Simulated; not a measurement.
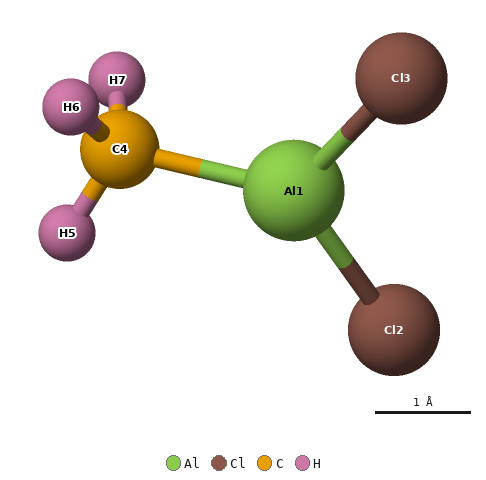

**Figure 1.** The input geometry (ball-and-stick view, seen at a tilt; atoms are numbered from 1 in the order of the input). Sticks mark near contacts.

# Geometry relaxation of CH$_{3}$AlCl$_{2}$

CH$_{3}$AlCl$_{2}$, computed with RKS PBE0-D4/def2-TZVP.

Figures and captions count atoms from 1; the log counts them from 0 in places.

## The input
```yaml
crystal:
  periodic: [false, false, false]
  atoms:
    - {symbol: Al, position_ang: [-0.682871, -0.214712, -0.493679]}
    - {symbol: Cl, position_ang: [-0.340524, -1.229493, -2.296147]}
    - {symbol: Cl, position_ang: [-2.389978, 1.000952, -0.431447]}
    - {symbol: C, position_ang: [0.337843, -0.606671, 1.096710]}
    - {symbol: H, position_ang: [1.369655, -0.873682, 0.855937]}
    - {symbol: H, position_ang: [0.342573, 0.238398, 1.789319]}
    - {symbol: H, position_ang: [-0.105375, -1.457935, 1.623040]}
basis:
  gaussian: {orbitals: def2-TZVP}
hamiltonian: {xc: pbe0, dispersion: d4}
relax: {f_tol: 0.005, max_steps: 200}
```

Machine: 4 threads of Arm Neoverse V1, 23 GiB of memory available, shared host.

Launch command:
```bash
dft run in.yaml --threads 4 --pin off --events-out ev --progress --plain --max-ram 9574MiB
```

## Log
```
Functional definition: PBE0
  name "PBE0"
  cite "Adamo & Barone, J. Chem. Phys. 110, 6158 (1999) doi:10.1063/1.478522"
  cite "Perdew, Burke & Ernzerhof, Phys. Rev. Lett. 77, 3865 (1996) doi:10.1103/PhysRevLett.77.3865"
  parent pbe
  parameter a = 0.25
  parameter kappa = 0.804
  parameter beta = 0.06672455060314922
  exchange = (1 - a)*pbe_x(kappa = kappa, mu = beta*pi^2/3) + a*exact_x
  correlation = pbe_c(beta = beta)
1127 factors; their error is unknown
mean field evaluation 1: about -32714.9228 eV, gradient 5.2e1 eV
mean field evaluation 2: about -32712.3912 eV, gradient 5.6e1 eV
mean field evaluation 4: about -32721.0575 eV, gradient 2.5e0 eV
mean field evaluation 8: about -32721.0685 eV, gradient 1.6e-2 eV
mean field evaluation 16: about -32721.1515 eV, gradient 4.4e-5 eV
mean field -32721.15145827 eV, -1202.4801368984 hartree, gradient 4.4e-5 eV, S^2 0.000000; 0 other end points of the search recorded, 0 dependent functions left out
the calculation of the forces begins
reference -32721.15148813 eV, -1202.4801379957 hartree; 28, 28 occupied and 132, 132 virtual orbitals, 1127 factors
relax step   1: F+E_penalty+E_count = -32721.28691596 eV  Δ(F+E_penalty+E_count) = +0.000e0 eV  max|allowed force component| = 2.599e-1 eV/Å  Δτ_max = 0.0000 Å  (26 SCF iters, accepted)
these checks for a lower state are left out or cut short: starts, cluster_reference, orbital_swaps, neighbouring_geometries, increment
1127 factors; their error is unknown
mean field -32721.16517247 eV, -1202.4806408857 hartree, gradient 2.4e-5 eV, S^2 0.000000; 0 other end points of the search recorded, 0 dependent functions left out
the calculation of the forces begins
reference -32721.16520233 eV, -1202.4806419833 hartree; 28, 28 occupied and 132, 132 virtual orbitals, 1127 factors
relax step   2: F+E_penalty+E_count = -32721.30066882 eV  Δ(F+E_penalty+E_count) = -1.375e-2 eV  max|allowed force component| = 4.482e-2 eV/Å  Δτ_max = 0.0574 Å  (28 SCF iters, accepted)
these checks for a lower state are left out or cut short: starts, cluster_reference, orbital_swaps, neighbouring_geometries, increment
1127 factors; their error is unknown
mean field -32721.16622073 eV, -1202.4806794089 hartree, gradient 2.4e-5 eV, S^2 0.000000; 0 other end points of the search recorded, 0 dependent functions left out
the calculation of the forces begins
reference -32721.16625059 eV, -1202.4806805060 hartree; 28, 28 occupied and 132, 132 virtual orbitals, 1127 factors
relax step   3: F+E_penalty+E_count = -32721.30181815 eV  Δ(F+E_penalty+E_count) = -1.149e-3 eV  max|allowed force component| = 2.361e-2 eV/Å  Δτ_max = 0.0147 Å  (28 SCF iters, accepted)
these checks for a lower state are left out or cut short: starts, cluster_reference, orbital_swaps, neighbouring_geometries, increment
1127 factors; their error is unknown
mean field evaluation 32: about -32721.0828 eV, gradient 3.8e-3 eV
mean field -32721.16566920 eV, -1202.4806591404 hartree, gradient 2.3e-5 eV, S^2 0.000000; 0 other end points of the search recorded, 0 dependent functions left out
the calculation of the forces begins
reference -32721.16569903 eV, -1202.4806602368 hartree; 28, 28 occupied and 132, 132 virtual orbitals, 1127 factors
relax step   4: F+E_penalty+E_count = -32721.30122881 eV  Δ(F+E_penalty+E_count) = +5.893e-4 eV  max|allowed force component| = 1.480e-1 eV/Å  Δτ_max = 0.0282 Å  (27 SCF iters, rejected (line search))
these checks for a lower state are left out or cut short: starts, cluster_reference, orbital_swaps, neighbouring_geometries, increment
1127 factors; their error is unknown
mean field -32721.16657548 eV, -1202.4806924456 hartree, gradient 2.4e-5 eV, S^2 0.000000; 0 other end points of the search recorded, 0 dependent functions left out
the calculation of the forces begins
reference -32721.16660532 eV, -1202.4806935423 hartree; 28, 28 occupied and 132, 132 virtual orbitals, 1127 factors
relax step   5: F+E_penalty+E_count = -32721.30217094 eV  Δ(F+E_penalty+E_count) = -3.528e-4 eV  max|allowed force component| = 4.298e-3 eV/Å  Δτ_max = 0.0141 Å  (28 SCF iters, accepted)
```

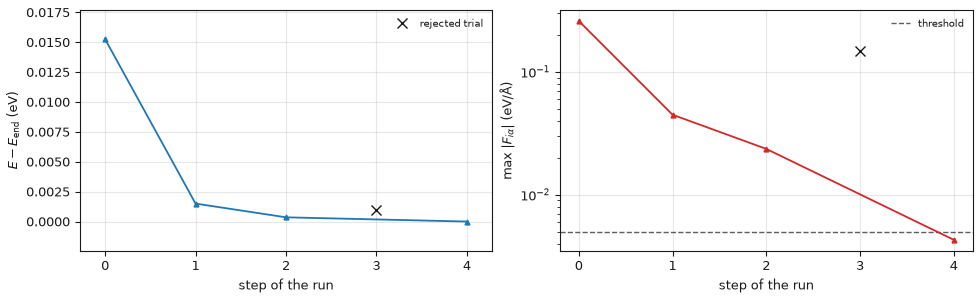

**Figure 2.** Progress of the relaxation, step by step (the first geometry is step 0 here and step 1 in the log).

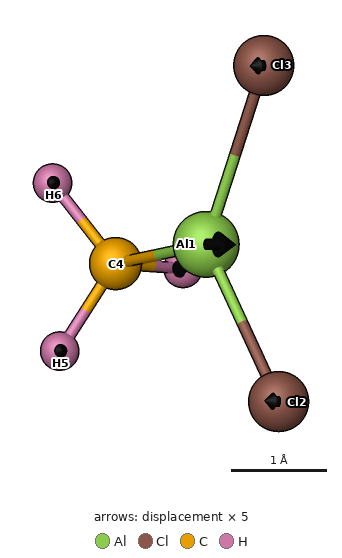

**Figure 3.** The starting structure with the displacements as black arrows, magnified 5 times (ball-and-stick view, seen at a tilt). The two geometries are laid on each other by the best rigid fit. Over 4 geometry steps the energy falls by 0.015 eV. The largest force component goes from 0.26 to 0.0043 eV/Å. The line search rejected the trial step at point 3 (counted from 0) and went back. The largest move after the best rigid fit is that of Al1, 0.075 Å. By element the largest moves are Al 0.075 Å, Cl 0.034 Å, H 0.034 Å, C 0.008 Å. Distances before and after: Al1–Cl2 2.097 → 2.090 Å. (Atoms are counted from 1 in the order of the input.)

```
1127 factors; their error is unknown
mean field -32721.16657548 eV, -1202.4806924456 hartree, gradient 2.6e-5 eV, S^2 0.000000; 1 other end points of the search recorded, 0 dependent functions left out
the calculation of the forces begins
reference -32721.16660532 eV, -1202.4806935423 hartree; 28, 28 occupied and 132, 132 virtual orbitals, 1127 factors
Total energy: -32721.30220079 eV, -1202.4856765836 hartree
Atom 0 at    -0.728264    -0.271518    -0.475329 Å, force     0.001637    -0.001409     0.002892 eV/Å
Atom 1 at    -0.319208    -1.203745    -2.300843 Å, force     0.000738     0.000809    -0.000533 eV/Å
Atom 2 at    -2.367407     1.024882    -0.437900 Å, force     0.000722     0.001009    -0.000022 eV/Å
Atom 3 at     0.332975    -0.612543     1.098421 Å, force    -0.004298    -0.002775    -0.001538 eV/Å
Atom 4 at     1.362696    -0.866003     0.837720 Å, force    -0.000923     0.001740    -0.001104 eV/Å
Atom 5 at     0.335306     0.246898     1.772094 Å, force     0.000179     0.000636    -0.001990 eV/Å
Atom 6 at    -0.084776    -1.461114     1.649571 Å, force     0.001945    -0.000009     0.002294 eV/Å
Dipole moment:     0.235070    -0.070700     0.343139 e Å
```

## Trajectory as extended XYZ (Å, eV, eV/Å), 5 frames, from step=1 to step=5
```
7
Properties=species:S:1:pos:R:3:forces:R:3 step=1 energy=-32721.28692
Al   -0.6829   -0.2147   -0.4937   -0.2599  -0.2575   0.0226
Cl   -0.3405   -1.2295   -2.2961    0.0459   0.1200   0.0638
Cl   -2.3900    1.0010   -0.4314    0.1409   0.0167  -0.0225
C     0.3378   -0.6067    1.0967    0.1204   0.1273  -0.0200
H     1.3697   -0.8737    0.8559   -0.0113   0.0083   0.0113
H     0.3426    0.2384    1.7893    0.0089  -0.0137  -0.0073
H    -0.1054   -1.4579    1.6230   -0.0449  -0.0012  -0.0479
7
Properties=species:S:1:pos:R:3:forces:R:3 step=2 energy=-32721.30067
Al   -0.7177   -0.2582   -0.4799   -0.0269  -0.0174  -0.0086
Cl   -0.3264   -1.2148   -2.2996    0.0018   0.0330   0.0337
Cl   -2.3767    1.0165   -0.4341    0.0448  -0.0138  -0.0054
C     0.3395   -0.6050    1.0965    0.0053   0.0192  -0.0172
H     1.3704   -0.8693    0.8504   -0.0239   0.0020  -0.0151
H     0.3427    0.2435    1.7844   -0.0155  -0.0069  -0.0224
H    -0.1006   -1.4560    1.6261    0.0143  -0.0161   0.0349
7
Properties=species:S:1:pos:R:3:forces:R:3 step=3 energy=-32721.30182
Al   -0.7249   -0.2676   -0.4767    0.0062   0.0038   0.0023
Cl   -0.3221   -1.2079   -2.2996    0.0019   0.0043   0.0012
Cl   -2.3703    1.0211   -0.4360    0.0045   0.0015  -0.0011
C     0.3365   -0.6083    1.0972   -0.0236  -0.0229   0.0015
H     1.3663   -0.8674    0.8433   -0.0035   0.0019  -0.0091
H     0.3384    0.2456    1.7775   -0.0053   0.0038  -0.0074
H    -0.0926   -1.4587    1.6381    0.0199   0.0077   0.0127
7
Properties=species:S:1:pos:R:3:forces:R:3 step=4 energy=-32721.30123 accepted=F
Al   -0.7305   -0.2751   -0.4740   -0.0527   0.0103  -0.0696
Cl   -0.3193   -1.1994   -2.3048   -0.0012   0.0085   0.0253
Cl   -2.3665    1.0279   -0.4420    0.0209  -0.0157   0.0049
C     0.3272   -0.6163    1.0965    0.1480   0.0819   0.0654
H     1.3595   -0.8649    0.8387   -0.0147   0.0003  -0.0317
H     0.3356    0.2444    1.7695   -0.0237   0.0111  -0.0237
H    -0.0747   -1.4598    1.6598   -0.0766  -0.0964   0.0294
7
Properties=species:S:1:pos:R:3:forces:R:3 step=5 energy=-32721.30217
Al   -0.7283   -0.2715   -0.4753    0.0016  -0.0014   0.0029
Cl   -0.3192   -1.2037   -2.3008    0.0007   0.0008  -0.0005
Cl   -2.3674    1.0249   -0.4379    0.0007   0.0010   0.0000
C     0.3330   -0.6125    1.0984   -0.0043  -0.0028  -0.0015
H     1.3627   -0.8660    0.8377   -0.0009   0.0017  -0.0011
H     0.3353    0.2469    1.7721    0.0002   0.0006  -0.0020
H    -0.0848   -1.4611    1.6496    0.0019   0.0000   0.0023
```

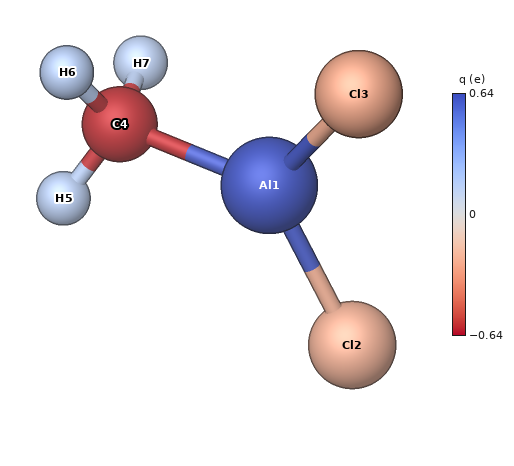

**Figure 4.** Mulliken charges, as the colour of each atom (ball-and-stick view, seen at a tilt; atoms are numbered from 1 in the order of the input). By element: Al +0.61, Cl −0.24, C −0.59 and H +0.15 to +0.16 e.

## Key numbers

```tsv
quantity	value
outcome	converged
total energy	−32721.3022 eV
mean-field energy	−32721.1666 eV
dispersion energy	−0.1356 eV
SCF solution under orbital rotations	stable
largest force (length of the vector) at the end	0.005 eV/Å
dipole moment	2.03 D
wall time	12 s (CPU time 43 s)
peak memory	0.49 GiB
```
